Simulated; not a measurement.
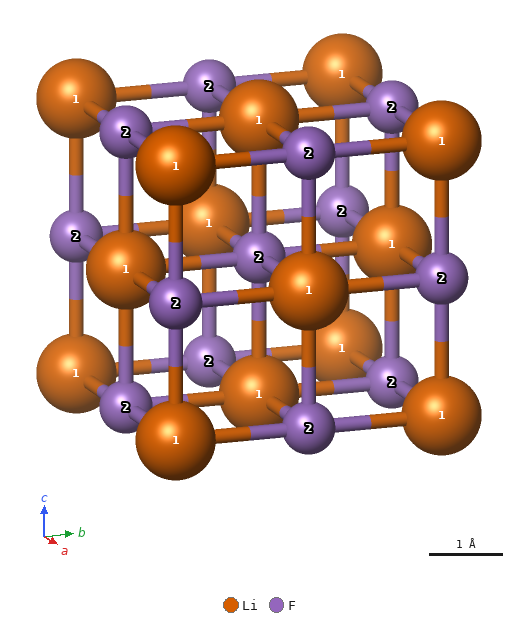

**Figure 1.** The structure (ball-and-stick view of the cell 4 times as large as that of the calculation, set on its symmetry axes, seen slightly off an axis; atoms are numbered from 1 in the order of the input).

Single-point calculation, with input and output: LiF

LiF (2 atoms in the cell), computed with DFT, LDA, all-electron LAPW, scalar-relativistic; levels and slopes on a fine mesh, no spin polarisation.

The structure derives from an entry of the Crystallography Open Database. Figures and captions count atoms from 1; the log counts them from 0 in places.

### The input
```yaml
crystal:
  lattice:
    - [1.9544648837, 1.9544648837, 0.0]
    - [-1.9544648837, 1.9544648837, 0.0]
    - [0.0, 1.9544648837, 1.9544648837]
  atoms:
    - { symbol: Li, position: [0.0, 0.0, 0.0] }
    - { symbol: F, position: [0.5, 0.5, 0.0] }
kpoints:
  mp_grid: { grid: [10, 10, 10] }
scf:
  occupations: { method: fixed }
hamiltonian:
  xc: lda
  pseudopotentials: { kind: all_electron, lapw: { basis_error: 0.001 } }
output:
  forces: true
  stress: true
  eigenvalues: true
  eigenstates:
    nscf_kmesh: { grid: [16, 16, 16] }
    de_dk: true
    e_range: [-9, 19.69613563526]
checkpoint:
  write: ck
  write_wavefunctions: false
```

Run on 1 thread of Intel Xeon (Granite Rapids), 64 GiB of memory available, shared host.

Run as:
```bash
dft run input.yaml --threads 1 --pin off --max-ram 3072MiB --backend cpu --events-out ev --progress --plain --runs-dir out
```

### Log
```
LAPW: plane waves up to 8.938 Å⁻¹, error target 1.0e-3 eV per atom; small_component_spin mean_spin; Li in spheres of 0.864 Å, 3 of its electrons in bands, Dirac shells []; F in spheres of 1.091 Å, 7 of its electrons in bands, Dirac shells [] (how accurate: hamiltonian.pseudopotentials.lapw.basis_error, Limitations)
Engine: dft, x86_64-unknown-linux-gnu
Pseudopotentials: kind: all_electron
Pseudopotential: Li, LAPW, valence charge 3, lapw/all_electron/scalar/gaussian/Li, Koelling and Harmon's equation, gaussian nucleus
Pseudopotential: F, LAPW, valence charge 7, lapw/all_electron/scalar/gaussian/F, Koelling and Harmon's equation, gaussian nucleus
Functional definition: SPW92
  exchange = slater_x
  correlation = pw_c
davidson cushion auto → on  (no smearing: the cushion is to keep the highest requested band from converging to the state above it; pin scf.eigensolver.cushion to override)
Crystal: 2 atoms, lattice volume = 14.932 Å³
Basis set: ecut = 304.40161275459155 eV, 169 PW (Γ), exchange–correlation at level 2
Bands: 9, of which v1, the nominal top of the filled ones, is band 5 counted from 1 (4 counted from 0)
Symmetry: 48 space group operations
Space group: Fm-3m (ITA 225), of the structure as read, at distance tolerance 2.5e-5 Å
k-points: 47 of 1000
Non-local potential: Li, projectors of the file, none
Non-local potential: F, projectors of the file, none
Initial density: superposition of atomic densities (chi_scale 0.1, normalization cell, long waves kept (reshape's long-wave potential 0.00 eV rms))
Initial wavefunctions: plane waves of lowest kinetic energy (no species holds an atomic orbital)
Functional: x = slater, c = lda
iter 1 solved again at ethr=3.55e-3 eV; its pass at ethr=1.00e-1 eV (dr2=3.55e-1 eV) is discarded
SCF iter   1: F=—  HF=-2909.644227 eV  |F-HF|=—  |Δ(HF+E_count)|=         —  Δρ=5.30e-2  dr2=3.55e-1  ethr=3.55e-3  ⟨swp⟩=2.0  Hψ=2979  notcnv=0
preconditioner: auto → none  [insulator: Δε(μ)=11.119 eV  Ē_g=24.590 eV  n_scr=0 (ndim 8)  ℏωp=27.2 eV  f_vac=0.000  ε∞_Penn≈2.2]
iter 2 solved again at ethr=2.43e-5 eV; its pass at ethr=3.55e-3 eV (dr2=2.43e-3 eV) is discarded
SCF iter   2: F=—  HF=-2909.240314 eV  |F-HF|=—  |Δ(HF+E_count)|=   4.04e-1  Δρ=5.60e-3  dr2=2.44e-3  ethr=2.43e-5  ⟨swp⟩=3.0  Hψ=2423  notcnv=0  defer=2
SCF iter   3: F=—  HF=-2909.177347 eV  |F-HF|=—  |Δ(HF+E_count)|=   6.30e-2  Δρ=9.64e-3  dr2=1.17e-2  ethr=2.43e-5  ⟨swp⟩=3.0  Hψ=1591  notcnv=0
SCF iter   4: F=—  HF=-2909.174078 eV  |F-HF|=—  |Δ(HF+E_count)|=   3.27e-3  Δρ=7.82e-4  dr2=7.08e-5  ethr=2.43e-5  ⟨swp⟩=3.0  Hψ=1457  notcnv=0
SCF iter   5: F=—  HF=-2909.174101 eV  |F-HF|=—  |Δ(HF+E_count)|=   2.30e-5  Δρ=1.60e-4  dr2=3.12e-6  ethr=7.08e-7  ⟨swp⟩=2.8  Hψ=1316  notcnv=0
SCF iter   6: F=—  HF=-2909.174101 eV  |F-HF|=—  |Δ(HF+E_count)|=   2.97e-8  Δρ=4.47e-6  dr2=2.18e-9  ethr=3.12e-8  ⟨swp⟩=2.4  Hψ=1290  notcnv=0
SCF iter   7: F=-2909.174101 eV  HF=-2909.174101 eV  |F-HF|=7.73e-12  |Δ(HF+E_count)|=   1.59e-9  Δρ=1.93e-7  dr2=3.61e-12  ethr=2.18e-11  ⟨swp⟩=3.6  Hψ=1631  notcnv=0
SCF 1 converged in 7 iterations: F = -2909.174101 eV  dr2 = 3.61e-12
NSCF: frozen V_eff on 145 k-points
SCF converged after 7 iterations
Free energy (F): -2909.174101 eV
Harris-Foulkes:  -2909.174101 eV  (|F-HF|=7.73e-12)
Internal energy: -2909.174101 eV  (E = F + TS)
E sigma→0 (E₀):  -2909.174101 eV
Fermi energy:    1.220771 eV
--- Per-component energies (eV) ---
  E_band       = -113.428840
  E_kinetic    = 2899.403355
  E_xc         = -317.896994
  E_electrostatic = -5490.680463  (all electrons and nuclei)
  E_smearing   = -0.000000  (= −TS)
  E_closure    = 0.000000  (closes the sum)
  E_atoms      = -2898.672788  (free atoms, spherical and without spin; not in F)
  Σ components = -2909.174101   (vs F -2909.174101, Δ=0.00e0)
  Basis errors (estimates in eV, not in F): energy 2.6e-4 per atom: plane waves 2.6e-4 (1.4e-4 summed), levels above the bands 0.0e0, relativity 3.4e-9, radial functions 6.0e-6, core shells 4.0e-8; eigenvalues (radial functions only) 1.8e-5; not estimated: angular momenta, meshes, grids; target (lapw.basis_error) 1.0e-3; muffin-tin radii Li 0.864 Å, F 1.091 Å
--- Forces (eV/Å), atoms counted from 1 ---
  atom   1  Li     0.00000000     0.00000000    -0.00000000
  atom   2  F      0.00000000    -0.00000000     0.00000000
  max |Σ_I F_I| component: 2.61e-30 eV/Å
--- Stress (GPa, compression-positive) ---
        0.087744       0.000000       0.000000
        0.000000       0.087744       0.000000
        0.000000       0.000000       0.087744
  P = ⅓ Tr σ = 0.0877 GPa (0.877 kbar)
--- Band table (eV; the first three rows and the last of 47) ---
  k-point 0: bands = ["-38.3442", "-18.6168", "1.2208", "1.2208", "1.2208", "10.8948", "25.8607", "25.8607", "25.8607"]
  k-point 1: bands = ["-38.3315", "-18.5565", "0.9360", "1.1037", "1.1037", "11.2971", "23.7694", "23.8669", "23.8669"]
  k-point 2: bands = ["-38.2988", "-18.3787", "0.1324", "0.8022", "0.8022", "12.4297", "21.1588", "22.2708", "22.6748"]
  k-point 46: bands = ["-38.2189", "-17.8224", "-1.2792", "-1.0492", "0.3918", "15.8808", "16.7315", "19.6600", "21.3333"]
--- Fermi surface from the table of eigenstates not read: on its mesh, or on one of the eight of every second point, the electrons fill whole bands (an insulator's do; a metal wants a denser output.eigenstates.nscf_kmesh) ---
```

### Results in brief

- outcome: converged
- space group (tolerance 0.01 Å): Fm-3m (225)
- electrons in bands (core shells apart): 10
- free energy: −2909.1741 eV
- Fermi energy: 1.221 eV
- gap on the k-point mesh: 9.67 eV
- pressure: 0.09 GPa
- largest force (length of the vector): under 0.001 eV/Å
- wall time: 4.4 s
- peak memory: 0.29 GiB
